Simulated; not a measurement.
# CsPbBr3 (Pm-3m): following an unstable mode, part 2 of 3

Which phase does CsPbBr3 (Pm-3m) fall into along its unstable mode, and how much energy does it gain?

DFT PBEsol, scalar-relativistic, plane waves, PAW; PAW set soft_1.

So far. Step 4 (The mode frozen in, largest atomic shift 0.22 Å): The run ends at a pressure of 0.07 GPa, with forces up to 0.011 eV/Å.

## 5. Energy along the mode, all amplitudes (two of the runs are shown above)

An imaginary frequency means negative curvature, so the energy should fall and then rise again as anharmonic terms take over.

Numbers from this step:

```
depth at the lowest point sampled  : 0.686 meV/atom
largest atomic shift at that point : 0.22 Å
```

Table of energy from the parent by largest atomic shift:

```tsv
largest atomic shift (Å)	energy from the parent (meV/atom)
0.000	0
0.040	-0.035
0.080	-0.134
0.140	-0.369
0.220	-0.686
0.320	-0.578
0.450	1.93
0.600	11.4
```

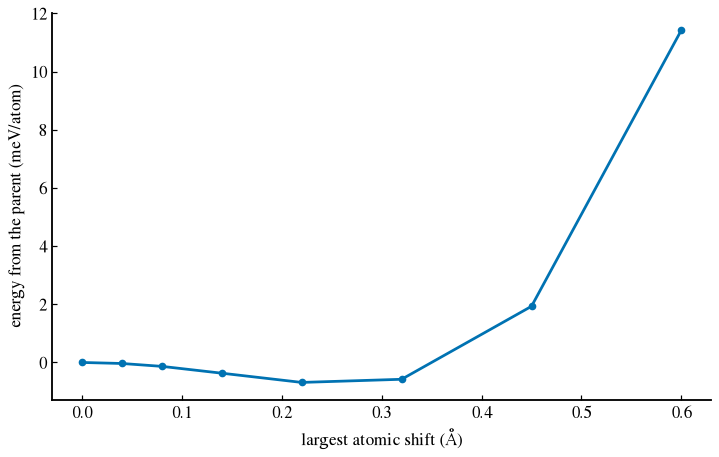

Energy from the parent, plotted against largest atomic shift.

Displacement at unit largest shift by atom:

```tsv
atom	x (Å)	y (Å)	z (Å)	size
Cs1	0.00	-1.00	0.00	1.00
Pb2	0.00	0.10	0.00	0.10
Br3	0.00	0.63	0.00	0.63
Br4	0.00	0.14	0.00	0.14
Br5	0.00	0.63	0.00	0.63
```

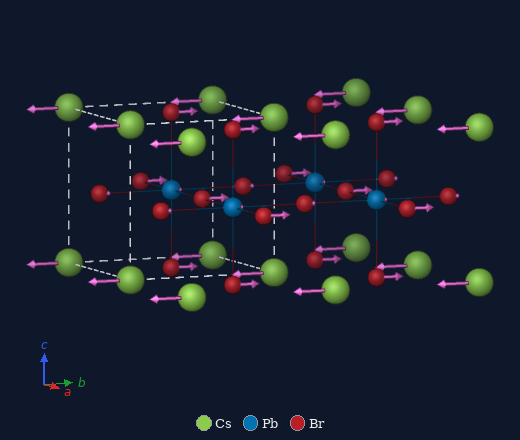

Displacement at unit largest shift as arrows, the longest 1 Å. 2×2×1 cells are drawn. Some periodic images of atoms are drawn too.

The lowest of the steps tried is at 0.22 Å, 0.686 meV/atom below the parent; the bottom of the well need not coincide with a step.

## 6. Relaxation from the frozen mode

Starting from the lowest point found, all atoms and the cell are let go, so that strain and other modes of the same symmetry can join in.

input.yaml

```yaml
crystal:
  lattice:
    - [5.8712043682, 0.0, 0.0]
    - [0.0, 5.8712043682, 0.0]
    - [0.0, 0.0, 5.8712043682]
  atoms:
    - { symbol: Cs, position: [0.0, -0.0374710172, 0.0] }
    - { symbol: Pb, position: [0.5, 0.5036857476, 0.5] }
    - { symbol: Br, position: [0.0, 0.5236753973, 0.5] }
    - { symbol: Br, position: [0.5, 0.0054177223, 0.5] }
    - { symbol: Br, position: [0.5, 0.5236753973, 0.0] }
kpoints:
  mp_grid: { grid: [10, 10, 10] }
hamiltonian:
  xc: pbesol
  pseudopotentials: { kind: paw, paw: { folder: soft_1 }, xc_functional: pbe }
scf:
  occupations: { method: fixed }
output:
  forces: true
  stress: true
  eigenvalues: true
relax:
  adjacent_minimum: "off"
  f_tol: 0.002
  max_steps: 120
  cell: { stress_tol: 0.03 }
```

Command:

```bash
$ dft run input.yaml --threads 4 --pin off --max-ram 10240MiB --backend cpu --events-out ev --progress --plain --runs-dir out
```

Numbers of over 12 decimals in the logs are rounded to 6 here.

What it wrote:

```text
[...]
Crystal: 5 atoms, lattice volume = 202.387 Å³
Basis set: ecut = 420 eV, 3911 PW (Γ), exchange–correlation on 80×80×80 points (8 copies of the dense FFT grid, shifted against one another)
Bands: 27, of which v1, the nominal top of the filled ones, is band 22 counted from 1 (21 counted from 0)
Symmetry: 8 space group operations
[...]
k-points: 126 of 1000 (time reversal used)
[...]
SCF iter   1: F=—  HF=-25559.948168 eV  |F-HF|=—  |Δ(HF+E_count)|=         —  Δρ=1.97e-2  dr2=2.11e0  ethr=3.10e-3  ⟨swp⟩=4.9  Hψ=14313  notcnv=0  defer=212
[...]
SCF iter   8: F=-25558.874299 eV  HF=-25558.874299 eV  |F-HF|=2.71e-8  |Δ(HF+E_count)|=   2.51e-7  Δρ=2.45e-6  dr2=1.98e-8  ethr=2.27e-10  ⟨swp⟩=13.7  Hψ=22255  notcnv=0
SCF 1 converged in 8 iterations: F = -25558.874299 eV  dr2 = 1.98e-8
[...]
relax step   1: F+E_penalty+E_count = -25558.87429920 eV  Δ(F+E_penalty+E_count) = +0.000e0 eV  max|allowed force component| = 1.129e-2 eV/Å  Δτ_max = 0.0000 Å  P = +0.067 GPa  Ω = 202.387 Å³  (8 SCF iters, dr2 threshold 1.00e-7 eV, accepted)
Crystal: 5 atoms, lattice volume = 202.785 Å³
[...]
iter 1 solved again at ethr=1.66e-7 eV; its pass at ethr=3.10e-3 eV (dr2=7.33e-5 eV) is discarded
[...]
SCF iter   4: F=-25558.874538 eV  HF=-25558.874538 eV  |F-HF|=7.99e-9  |Δ(HF+E_count)|=   4.12e-8  Δρ=3.16e-6  dr2=4.41e-8  ethr=1.05e-10  ⟨swp⟩=9.4  Hψ=22337  notcnv=0
SCF 2 converged in 4 iterations: F = -25558.874538 eV  dr2 = 4.41e-8
relax step   2: F+E_penalty+E_count = -25558.87453787 eV  Δ(F+E_penalty+E_count) = -2.387e-4 eV  max|allowed force component| = 1.138e-2 eV/Å  Δτ_max = 0.0047 Å  P = +0.028 GPa  Ω = 202.785 Å³  energy of the carried Pulay correction = -2.254e-5 eV  (4 SCF iters, dr2 threshold 4.61e-8 eV, accepted)
Crystal: 5 atoms, lattice volume = 203.203 Å³
[...]
SCF iter   6: F=-25558.874750 eV  HF=-25558.874750 eV  |F-HF|=2.28e-9  |Δ(HF+E_count)|=   4.37e-8  Δρ=7.13e-7  dr2=1.70e-9  ethr=2.00e-11  ⟨swp⟩=11.5  Hψ=20116  notcnv=0
SCF 3 converged in 6 iterations: F = -25558.874750 eV  dr2 = 1.70e-9
relax step   3: F+E_penalty+E_count = -25558.87475021 eV  Δ(F+E_penalty+E_count) = -2.123e-4 eV  max|allowed force component| = 9.934e-3 eV/Å  Δτ_max = 0.0146 Å  P = -0.006 GPa  Ω = 203.203 Å³  energy of the carried Pulay correction = -4.615e-5 eV  (6 SCF iters, dr2 threshold 8.81e-9 eV, accepted)
[...]
relax step   4: F+E_penalty+E_count = -25558.87512122 eV  Δ(F+E_penalty+E_count) = -3.710e-4 eV  max|allowed force component| = 6.007e-3 eV/Å  Δτ_max = 0.0332 Å  P = -0.004 GPa  Ω = 203.414 Å³  energy of the carried Pulay correction = -5.802e-5 eV  (6 SCF iters, dr2 threshold 6.17e-9 eV, accepted)
[...]
relax step   5: F+E_penalty+E_count = -25558.87511702 eV  Δ(F+E_penalty+E_count) = +4.198e-6 eV  max|allowed force component| = 7.741e-3 eV/Å  Δτ_max = 0.0281 Å  P = +0.026 GPa  Ω = 203.352 Å³  energy of the carried Pulay correction = -5.455e-5 eV  (6 SCF iters, dr2 threshold 2.26e-9 eV, rejected (line search))
[...]
relax step   6: F+E_penalty+E_count = -25558.87519072 eV  Δ(F+E_penalty+E_count) = -6.951e-5 eV  max|allowed force component| = 2.397e-3 eV/Å  Δτ_max = 0.0140 Å  P = -0.000 GPa  Ω = 203.487 Å³  energy of the carried Pulay correction = -6.213e-5 eV  (8 SCF iters, accepted)
[...]
relax step   7: F+E_penalty+E_count = -25558.87520002 eV  Δ(F+E_penalty+E_count) = -9.299e-6 eV  max|allowed force component| = 2.346e-4 eV/Å  Δτ_max = 0.0108 Å  P = -0.000 GPa  Ω = 203.572 Å³  energy of the carried Pulay correction = -6.691e-5 eV  (6 SCF iters, dr2 threshold 3.59e-10 eV, accepted)
[...]
SCF iter   1: F=—  HF=-25558.875284 eV  |F-HF|=—  |Δ(HF+E_count)|=         —  Δρ=6.75e-6  dr2=9.20e-9  ethr=1.67e-7  ⟨swp⟩=3.0  Hψ=24188  notcnv=0  defer=375
eigensolver tolerance schedule: the retry pair's looser diagonalisation over-reported the residual by 8002.92 of it (diagonalisation noise at 0.76 of the residual, at the tolerance the schedule requests for it); recorded, not acted on — ethr = c·dr2/N_el stays at c = 1.0e-1
[...]
SCF iter   2: F=—  HF=-25558.875267 eV  |F-HF|=—  |Δ(HF+E_count)|=   1.67e-5  Δρ=3.57e-6  dr2=2.49e-9  ethr=2.09e-11  ⟨swp⟩=3.0  Hψ=8606  notcnv=0  defer=357
[...]
SCF iter   4: F=-25558.875267 eV  HF=-25558.875267 eV  |F-HF|=1.67e-10  |Δ(HF+E_count)|=   2.56e-9  Δρ=9.57e-8  dr2=7.75e-12  ethr=1.00e-12  ⟨swp⟩=13.4  Hψ=26309  notcnv=0
SCF 8 converged in 4 iterations: F = -25558.875267 eV  dr2 = 7.75e-12
relax step   8: F+E_penalty+E_count = -25558.87526734 eV  Δ(F+E_penalty+E_count) = -6.732e-5 eV  max|allowed force component| = 2.354e-4 eV/Å  Δτ_max = 0.0000 Å  P = -0.000 GPa  Ω = 203.572 Å³  stress off target by 2.30e-4 GPa  SCF on the basis re-selected at this cell (its energy is not comparable with the rows above)  (4 SCF iters)
basis re-selected at this cell: Δ(F+E_penalty+E_count) = -6.732e-5 eV, ΔP = +0.000 GPa vs the last step (what re-selecting the basis moved, of the pressure what is left beyond the Pulay correction that the steps carried, after the strain that the cell walked since its last selection, with what the two solves' SCF thresholds leave and, on support functions, any second-order correction that the steps lacked; it is no m [...]
SCF converged after 4 iterations
Free energy (F): -25558.875267 eV
[...]
Internal energy: -25558.875267 eV  (E = F + TS)
E sigma→0 (E₀):  -25558.875267 eV
Fermi energy:    3.566273 eV
[...]
--- Forces (eV/Å), atoms counted from 1 ---
  atom   1  Cs     0.00000000     0.00022639     0.00000000
  atom   2  Pb     0.00000000     0.00006445     0.00000000
  atom   3  Br    -0.00000000    -0.00023563     0.00000000
  atom   4  Br    -0.00000000     0.00017926    -0.00000000
  atom   5  Br    -0.00000000    -0.00023563    -0.00000000
  max |Σ_I F_I| component: 1.15e-6 eV/Å
--- Stress (GPa, compression-positive) ---
       -0.000122       0.000000       0.000000
       -0.000000       0.000230       0.000000
        0.000000       0.000000      -0.000122
  P = ⅓ Tr σ = -0.0000 GPa (-0.000 kbar)
--- Band table (eV; the first three rows and the last of 126) ---
  k-point 0: bands = [... 18 lower, 1.5072, 1.6345, 1.6599, 1.6599, 6.6208, 7.8308, 7.8514, 8.4406, ... 1 higher]
  k-point 1: bands = [... 18 lower, 1.5035, 1.6099, 1.6506, 1.6670, 6.7209, 7.8587, 7.9196, 8.4974, ... 1 higher]
  k-point 2: bands = [... 18 lower, 1.4931, 1.5816, 1.6278, 1.6742, 6.9975, 7.9192, 8.1266, 8.3534, ... 1 higher]
  k-point 125: bands = [... 18 lower, 1.9653, 2.0200, 2.0200, 3.5663, 5.1275, 5.1275, 5.1801, 8.1164, ... 1 higher]
--- Relaxed structure (7 steps of the walk, 6 accepted, 1 SCFs on fresh bases) ---
  F+E_penalty+E_count = -25558.87526734 eV   max|allowed force component| = 2.354e-4 eV/Å   (the final SCF, on the basis selected at the relaxed cell)
  cell:  # Å, volume = 203.5715 Å³
    - [5.875941, 0, 0]
    - [0, 5.896065, 0.0]
    - [0, 0.0, 5.875941]
  atoms:
    - { symbol: Cs, position: [0, -0.050646, 0.0] }
    - { symbol: Pb, position: [0.5, 0.505062, 0.5] }
    - { symbol: Br, position: [0, 0.528630, 0.5] }
    - { symbol: Br, position: [0.5, 0.00730756, 0.5] }
    - { symbol: Br, position: [0.5, 0.528630, 0.0] }
```

Elapsed: 2.7 min, on 4 threads of Arm Neoverse V1, shared host; peak memory 0.9 GiB; 10 min of CPU time.

The steps of the relaxation:

```tsv
step	energy less that of the first step (eV)	largest force component (eV/Å)	pressure (GPa)	volume (Å³)
1	0.0000	0.0113	0.07	202.39
2	-0.0002	0.0114	0.03	202.78
3	-0.0005	0.0099	-0.01	203.20
4	-0.0008	0.0060	0.00	203.41
5	-0.0008	0.0077	0.03	203.35
6	-0.0009	0.0024	0.00	203.49
7	-0.0009	0.0002	0.00	203.57
8*	-0.0010	0.0002	0.00	203.57
```

Relaxation steps marked * repeat the geometry before them on a plane-wave basis chosen anew for their cell, so energy and pressure can jump there. Relaxation step 5 was tried and not accepted.

The run keeps the 8 symmetry operations that it works with, so distortions that break them were not tested.

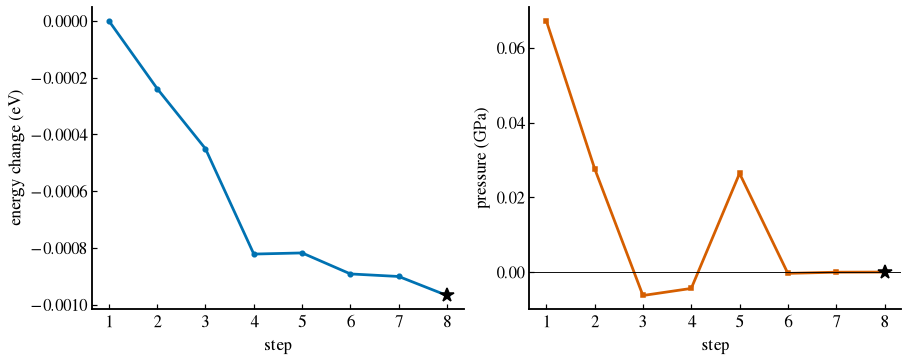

Energy and pressure along the relaxation. Stars mark steps on a basis chosen anew.

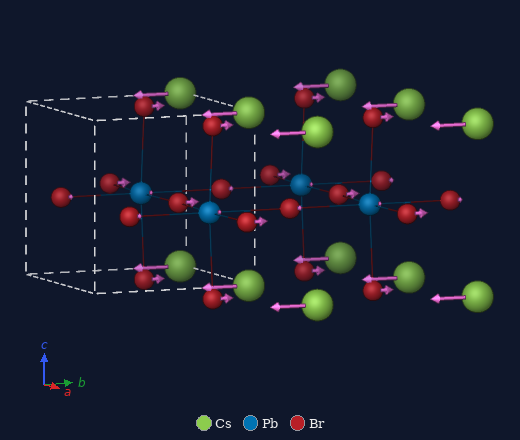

Displacements in the relaxation, exaggerated, measured against the changing cell; the longest in the cell stands for 0.08 Å. 2×2×1 cells are drawn. Some periodic images of atoms are drawn too.

```tsv
conventional cell, symmetrised	before	after	change
a (Å)	5.871	5.876	+0.1 %
b (Å)	5.871	5.876	+0.1 %
c (Å)	5.871	5.896	+0.4 %
volume (Å³/atom)	40.48	40.71	+0.6 %
```

The atoms that moved most (Å, as changes of fractional coordinates times the final cell):

```tsv
atom	dx	dy	dz	length
Cs1	0.000	-0.078	0.000	0.078
Br3	0.000	0.029	0.000	0.029
Br5	0.000	0.029	0.000	0.029
Br4	0.000	0.011	0.000	0.011
Pb2	0.000	0.008	0.000	0.008
```

Numbers from this step:

```yaml
pressure: -4.36e-6 GPa
gap_on_the_k_mesh: 1.561 eV
volume_per_atom: 40.71 Å³
```

The distorted start has space group P4mm; the relaxation ends in P4mm.

## 7. The new phase in its own primitive cell

The relaxed structure is symmetrised, reduced to its primitive cell and relaxed tightly, as its phonons need.

input.yaml, the sections that differ from step 6:

```yaml
crystal:
  lattice:
    - [5.8759406064, 0.0, 0.0]
    - [0.0, 5.8759406064, 0.0]
    - [0.0, 0.0, 5.89606462]
  atoms:
    - { symbol: Cs, position: [0.0, 0.0, 0.0506459962] }
    - { symbol: Pb, position: [0.5, 0.5, 0.4949377698] }
    - { symbol: Br, position: [0.0, 0.5, 0.4713702734] }
    - { symbol: Br, position: [0.5, 0.5, 0.9926924399] }
    - { symbol: Br, position: [0.5, 0.0, 0.4713702734] }
kpoints:
  mp_grid: { grid: [8, 8, 8] }
relax:
  adjacent_minimum: "off"
  f_tol: 0.001
  max_steps: 60
  cell: { stress_tol: 0.01 }
# hamiltonian, scf, output: as in step 6
```

What it wrote:

```text
[...]
Crystal: 5 atoms, lattice volume = 203.572 Å³
Basis set: ecut = 420 eV, 3911 PW (Γ), exchange–correlation on 80×80×80 points (8 copies of the dense FFT grid, shifted against one another)
Bands: 27, of which v1, the nominal top of the filled ones, is band 22 counted from 1 (21 counted from 0)
Symmetry: 8 space group operations
[...]
k-points: 75 of 512 (time reversal used)
[...]
cell:  # Å, volume = 203.5715 Å³
    - [5.8759406064, 0.0, 0.0]
    - [0.0, 5.8759406064, 0.0]
    - [0.0, 0.0, 5.89606462]
  atoms:
    - { symbol: Cs, position: [0.0, 0.0, 0.0506459962] }
    - { symbol: Pb, position: [0.5, 0.5, 0.494938] }
    - { symbol: Br, position: [0.0, 0.5, 0.4713702734] }
    - { symbol: Br, position: [0.5, 0.5, 0.992692] }
    - { symbol: Br, position: [0.5, 0.0, 0.4713702734] }
[key lines of the parts left out:]
SCF converged after 6 iterations
Free energy (F): -25558.874936 eV
Fermi energy:    3.566297 eV
P = ⅓ Tr σ = 0.0021 GPa (0.021 kbar)
```

Wall time 27 s (4 threads); peak memory 0.69 GiB; 1.8 min of CPU time.

Little changed from the start: no atom moved by 0.005 Å and no cell edge by 0.1 %.

Numbers from this step:

| Item | Value |
| --- | --- |
| pressure | 0.002064 GPa |
| direct gap on mesh | 1.561 eV |

The largest force component left is 0.34 meV/Å and the pressure is 0.002 GPa, within the tolerances set. The cell now holds 40.71 Å³/atom.

(Part 2 of 3 ends here.)

[Logs are printed without paths, hosts, clocks, repeated set-up lines and the standing remarks that a program may print on its own settings, such as how far it seeks lower states.]

[Hosts, paths, dates, database ids (printed as entryN), source tags and the programs' standing remarks are cut or masked in the printed files.]
